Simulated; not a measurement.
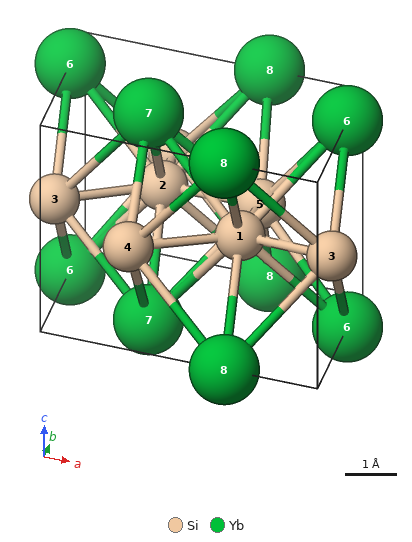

**Figure 1.** The input geometry (ball-and-stick view of the cell of the calculation, seen at an oblique angle; atoms are numbered from 1 in the order of the input). Near neighbours in the crystal (not all of them lie inside the picture): Si has 3 Si at 2.36 Å and 6 Yb at 3.12 Å; Si has 2 Si at 2.36 Å and 6 Yb at 3.10 to 3.20 Å; Yb has 10 Si at 3.10 to 3.20 Å.

## Single-point calculation, with input and output: Yb$_{3}$Si$_{5}$

Yb$_{3}$Si$_{5}$ (8 atoms in the cell), computed with DFT PBE, scalar-relativistic, plane waves, PAW, no spin polarisation.

The structure derives from a Materials Project entry. Figures and captions count atoms from 1; the log counts them from 0 in places.

**The program's output**
```
Engine: dft, x86_64-unknown-linux-gnu
Pseudopotentials: kind: paw
Pseudopotential: Si, paw, valence charge 4, recommended cutoff 420 eV (normal), Si.paw
Pseudopotential: Yb, paw, valence charge 24, recommended cutoff 420 eV (normal), Yb.paw
Functional definition: PBE
  parameter kappa = 0.804
  parameter beta = 0.06672455060314922
  exchange = pbe_x(kappa = kappa, mu = beta*pi^2/3)
  correlation = pbe_c(beta = beta)
Crystal: 8 atoms, lattice volume = 175.236 Å³
Basis set: ecut = 420 eV, 3471 PW (Γ), exchange–correlation on 96×96×60 points (8 copies of the dense FFT grid, shifted against one another)
Bands: 56, of which v1, the nominal top of the filled ones, is band 46 counted from 1 (45 counted from 0)
Symmetry: 12 space group operations
Space group: P-62m (ITA 189), of the structure as read, at distance tolerance 5.6e-5 Å
k-points: 9 of 36 (time reversal used)
Non-local potential: Si, projectors of the file, l = 0: 2, l = 1: 2, l = 2: 2
Non-local potential: Yb, projectors of the file, l = 0: 3, l = 1: 2, l = 2: 2, l = 3: 3
PAW form: soft (Blöchl's): semilocal exchange-correlation on the pseudo side does not see the compensation charge
PAW one-centre angular grid: Si, 110 points (default); XC on 64 Gauss nodes
PAW one-centre angular grid: Yb, 590 points (default); XC on 64 Gauss nodes
Initial density: superposition of atomic densities (neutral atoms: chi_scale 0, normalization atom), corrected by the library's trained network
Initial wavefunctions: pseudopotential atomic-orbital guess
Functional: x = pbe(κ = 0.804, μ = 0.2195149727645171), c = pbe(β = 0.06672455060314922)
SCF iter   1: F=—  HF=-44567.984270 eV  |F-HF|=—  |Δ(HF+E_count)|=         —  Δρ=1.62e-2  dr2=4.24e-1  ethr=1.77e-3  ⟨swp⟩=8.0  Hψ=2343  notcnv=0
preconditioner: auto → Kerker (q_TF=auto, 2.450 Å⁻¹)  [metal: Δε(μ)=0.027 eV  Ē_g=8.946 eV  σ=0.100 eV  W_gap=0.15  n_scr=44 (ndim 8)  ℏωp=26.0 eV  f_vac=0.000  D(μ)=6.68/eV (n_scr^D=56)]
SCF iter   2: F=—  HF=-44567.955130 eV  |F-HF|=—  |Δ(HF+E_count)|=   2.91e-2  Δρ=4.44e-3  dr2=3.98e-2  ethr=4.60e-4  ⟨swp⟩=2.1  Hψ=930  notcnv=0
SCF iter   3: F=—  HF=-44567.950201 eV  |F-HF|=—  |Δ(HF+E_count)|=   4.93e-3  Δρ=1.55e-3  dr2=7.54e-3  ethr=4.33e-5  ⟨swp⟩=1.6  Hψ=501  notcnv=0
SCF iter   4: F=—  HF=-44567.949346 eV  |F-HF|=—  |Δ(HF+E_count)|=   8.54e-4  Δρ=4.85e-4  dr2=1.01e-3  ethr=8.19e-6  ⟨swp⟩=2.3  Hψ=791  notcnv=0
SCF iter   5: F=—  HF=-44567.949411 eV  |F-HF|=—  |Δ(HF+E_count)|=   6.51e-5  Δρ=2.49e-4  dr2=1.87e-4  ethr=1.10e-6  ⟨swp⟩=2.7  Hψ=934  notcnv=0
SCF iter   6: F=—  HF=-44567.949395 eV  |F-HF|=—  |Δ(HF+E_count)|=   1.62e-5  Δρ=1.49e-4  dr2=4.89e-5  ethr=2.03e-7  ⟨swp⟩=2.0  Hψ=884  notcnv=0
SCF iter   7: F=—  HF=-44567.949374 eV  |F-HF|=—  |Δ(HF+E_count)|=   2.16e-5  Δρ=4.66e-5  dr2=5.40e-6  ethr=5.32e-8  ⟨swp⟩=2.0  Hψ=880  notcnv=0
SCF iter   8: F=—  HF=-44567.949371 eV  |F-HF|=—  |Δ(HF+E_count)|=   2.33e-6  Δρ=3.48e-5  dr2=2.49e-6  ethr=5.87e-9  ⟨swp⟩=2.0  Hψ=888  notcnv=0
SCF iter   9: F=—  HF=-44567.949371 eV  |F-HF|=—  |Δ(HF+E_count)|=   6.25e-7  Δρ=1.34e-5  dr2=4.46e-7  ethr=2.70e-9  ⟨swp⟩=2.6  Hψ=836  notcnv=0
SCF iter  10: F=-44567.949370 eV  HF=-44567.949370 eV  |F-HF|=7.08e-8  |Δ(HF+E_count)|=   3.38e-7  Δρ=7.32e-6  dr2=5.80e-8  ethr=1.09e-10  ⟨swp⟩=13.4  Hψ=3193  notcnv=0
SCF 1 converged in 10 iterations: F = -44567.949370 eV  dr2 = 5.80e-8
  greatest PAW one-centre occupation: 0.997 electrons in one spin orbital (limit 2), on the Yb atom at site 7 (counted from 0), in its partial waves of l = 0
```

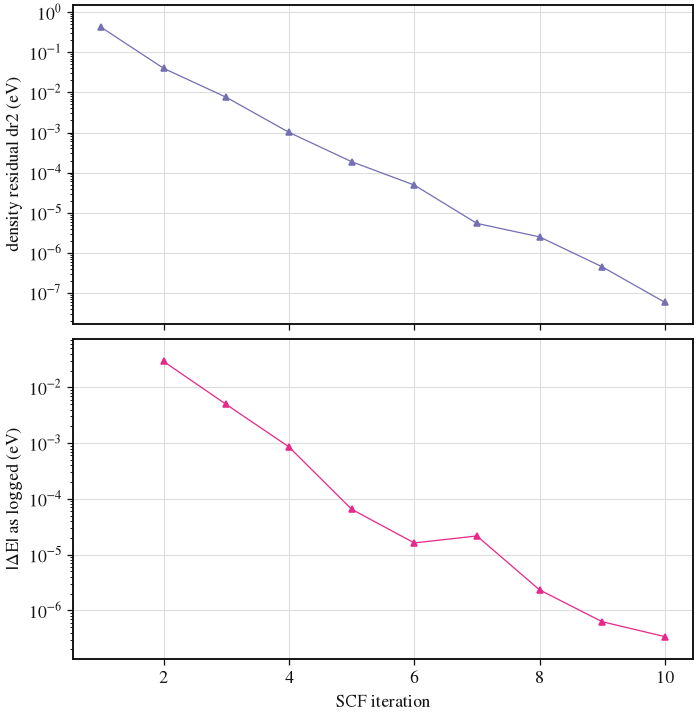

**Figure 2.** Convergence of the self-consistent field: density residual dr2 and size of the energy change against the SCF iteration. The residual falls at every step.

```
SCF converged after 10 iterations
Free energy (F): -44567.949370 eV
Harris-Foulkes:  -44567.949370 eV  (|F-HF|=7.08e-8)
Internal energy: -44567.904278 eV  (E = F + TS)
E sigma→0 (E₀):  -44567.926824 eV
Entropy (-TS):   -0.045092 eV (-5.637 meV/atom)
Fermi energy:    10.358419 eV
--- Per-component energies (eV) ---
  E_band       = 91.272273
  E_kinetic    = 1273.677449
  E_local      = -20247.759966  (includes V_loc(G=0)·N_el)
  E_nonlocal   = 1753.295572
  E_hartree    = 8900.328680
  E_xc         = -772.079898
  E_vxc        = -852.068015  (∫ρ·V_xc dr)
  E_paw        = -24610.014907  (= ΣΔE_a)
  E_vpaw       = 363.452769  (= ΣTr[D̂ρ^β])
  E_aug_tail   = 0.000039  (compensation charges beyond the density's cutoff)
  E_ewald      = -10865.351247
  E_smearing   = -0.045092  (= −TS)
  E_closure    = -0.000000  (closes the sum)
  Σ components = -44567.949370   (vs F -44567.949370, Δ=0.00e0)
--- Forces (eV/Å), atoms counted from 1 ---
  atom   1  Si     0.00000000    -0.00000000     0.00000000
  atom   2  Si     0.00000000    -0.00000000     0.00000000
  atom   3  Si     0.16175378    -0.28016576     0.00000000
  atom   4  Si    -0.32350755     0.00000000     0.00000000
  atom   5  Si     0.16175378     0.28016576     0.00000000
  atom   6  Yb     0.11765965    -0.20379249     0.00000000
  atom   7  Yb     0.11765965     0.20379249     0.00000000
  atom   8  Yb    -0.23531930     0.00000000     0.00000000
  max |Σ_I F_I| component: 2.91e-16 eV/Å
--- Stress (GPa, compression-positive) ---
       -2.710527       0.000000       0.000000
       -0.000000      -2.710527       0.000000
        0.000000       0.000000      -4.528698
  P = ⅓ Tr σ = -3.3166 GPa (-33.166 kbar)
--- Band table (eV; the first three rows and the last of 9) ---
  k-point 0: bands = ["-40.9342", "-40.9299", "-40.9299", "-13.2889", "-13.2889", "-13.2872", "-13.2839", "-13.2744", "-13.2498", "-13.2498", "-13.1879", "-13.1879", "-0.6982", "2.1082", "2.5910", "2.5910", "5.4180", "5.4180", "6.0237", "8.3616", "9.1754", "9.3471", "9.3471", "9.4796", "9.4796", "9.8547", "9.9701", "9.9701", "9.9869", "9.9961", "10.0180", "10.0180", "10.0413", "10.0413", "10.0482", "10.0510", "10.0510", "10.0638", "10.0824", "10.0824", "10.0942", "10.0942", "10.1135", "10.1598", "10.1913", "10.2414", "10.2414", "12.0338", "12.1823", "12.5793", "12.6493", "12.6493", "13.7078", "13.7078", "13.7680", "14.1886"]
  k-point 1: bands = ["-40.9338", "-40.9295", "-40.9295", "-13.3107", "-13.2839", "-13.2839", "-13.2830", "-13.2782", "-13.2782", "-13.2780", "-13.1851", "-13.1851", "-0.3475", "2.0967", "2.6021", "2.6021", "5.9025", "5.9025", "5.9128", "6.5822", "8.5916", "8.8663", "8.8663", "9.5496", "9.5496", "9.9254", "10.0005", "10.0005", "10.0088", "10.0117", "10.0386", "10.0386", "10.0446", "10.0468", "10.0468", "10.0672", "10.0672", "10.0723", "10.0763", "10.0950", "10.0950", "10.1044", "10.1044", "10.1136", "10.2425", "10.2425", "10.8948", "11.9727", "11.9727", "12.4014", "12.5212", "13.4780", "13.4780", "14.0710", "14.3092", "14.3092"]
  k-point 2: bands = ["-40.9334", "-40.9291", "-40.9291", "-13.3462", "-13.3065", "-13.3065", "-13.2792", "-13.2787", "-13.2787", "-13.2721", "-13.1824", "-13.1824", "0.0811", "2.0838", "2.6117", "2.6117", "5.0968", "6.2421", "6.5095", "6.5095", "8.1871", "8.4367", "8.4367", "9.6691", "9.6691", "9.8835", "10.0076", "10.0132", "10.0132", "10.0317", "10.0419", "10.0419", "10.0423", "10.0489", "10.0489", "10.0556", "10.0642", "10.0690", "10.0690", "10.0743", "10.0743", "10.0974", "10.0974", "10.1137", "10.5314", "10.6193", "10.6193", "11.5047", "11.5047", "12.1061", "12.1061", "12.5361", "13.0146", "13.0146", "14.4966", "14.5879"]
  k-point 8: bands = ["-40.9306", "-40.9306", "-40.9303", "-13.3214", "-13.3214", "-13.3162", "-13.2875", "-13.2832", "-13.2832", "-13.2113", "-13.2113", "-13.1976", "0.6511", "0.6511", "2.3845", "4.8749", "4.8749", "6.4039", "6.4039", "7.0729", "7.3771", "7.4076", "8.8804", "8.8804", "9.3860", "9.3860", "9.9684", "9.9684", "9.9879", "10.0406", "10.0406", "10.0444", "10.0532", "10.0582", "10.0596", "10.0596", "10.0606", "10.0651", "10.0651", "10.0689", "10.0699", "10.0775", "10.0775", "10.0995", "10.0995", "10.1693", "10.1693", "11.4239", "11.5099", "11.5099", "12.6773", "14.1356", "14.4750", "14.4750", "14.6229", "14.8281"]
```

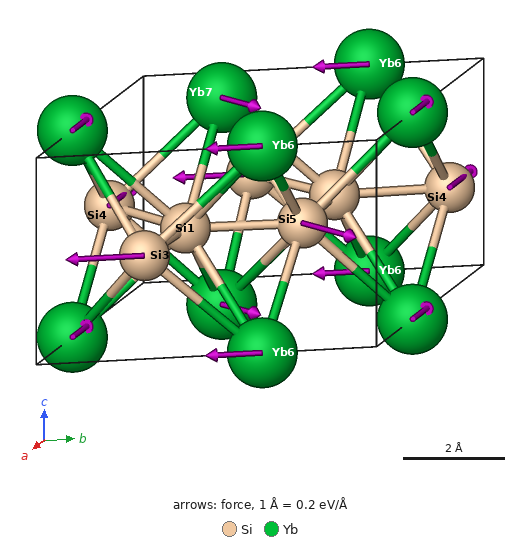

**Figure 3.** Forces on the atoms as pink arrows (ball-and-stick view of the cell of the calculation, seen slightly off an axis; atoms are numbered from 1 in the order of the input). The largest act on Si3, Si4, Si5 (0.32 eV/Å); all 3 Yb atoms (0.24 eV/Å). The geometry is not a stationary point of this energy.

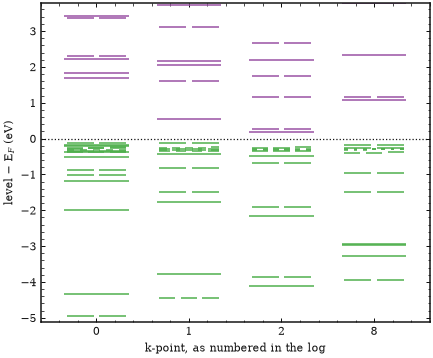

**Figure 4.** Kohn–Sham levels near the Fermi level (dotted) at the few k-points that the log prints; levels within 0.02 eV of each other stand side by side. The system is metallic on the full mesh.

This output came from the following input.

**Input file**
```yaml
crystal:
  lattice:
    - [6.9092291003, 0.0, 0.0]
    - [-3.4546145501, 5.9835679214, 0.0]
    - [0.0, 0.0, 4.238708127]
  atoms:
    - { symbol: Si, position: [0.6666666667, 0.3333333333, 0.5] }
    - { symbol: Si, position: [0.3333333333, 0.6666666667, 0.5] }
    - { symbol: Si, position: [0.0, 0.317734, 0.5] }
    - { symbol: Si, position: [0.317734, 0.0, 0.5] }
    - { symbol: Si, position: [0.682266, 0.682266, 0.5] }
    - { symbol: Yb, position: [0.0, 0.664067, 0.0] }
    - { symbol: Yb, position: [0.335933, 0.335933, 0.0] }
    - { symbol: Yb, position: [0.664067, 0.0, 0.0] }
basis:
  ecutwfc: 420
kpoints:
  mp_grid: { grid: [3, 3, 4] }
hamiltonian:
  xc: pbe
scf:
  occupations: { method: gaussian, width: 0.1 }
output:
  forces: true
  stress: true
  eigenvalues: true
```

Command:
```bash
dft run input.yaml --threads 4 --pin off --max-ram 10240MiB --backend cpu --events-out ev --progress --plain --runs-dir out
```

**Key numbers**

```csv
quantity,value
outcome,converged
space group (tolerance 0.01 Å),P-62m (189)
electrons treated,92
free energy,−44567.9494 eV
Fermi energy,10.358 eV
gap on the k-point mesh,none (metallic)
pressure,−3.32 GPa
largest force (length of the vector),0.324 eV/Å
hardware,"4 threads of AMD EPYC (Zen 5), 16 GiB of memory available, shared host"
wall time,1.1 s (CPU time 3.8 s)
peak memory,0.55 GiB
```
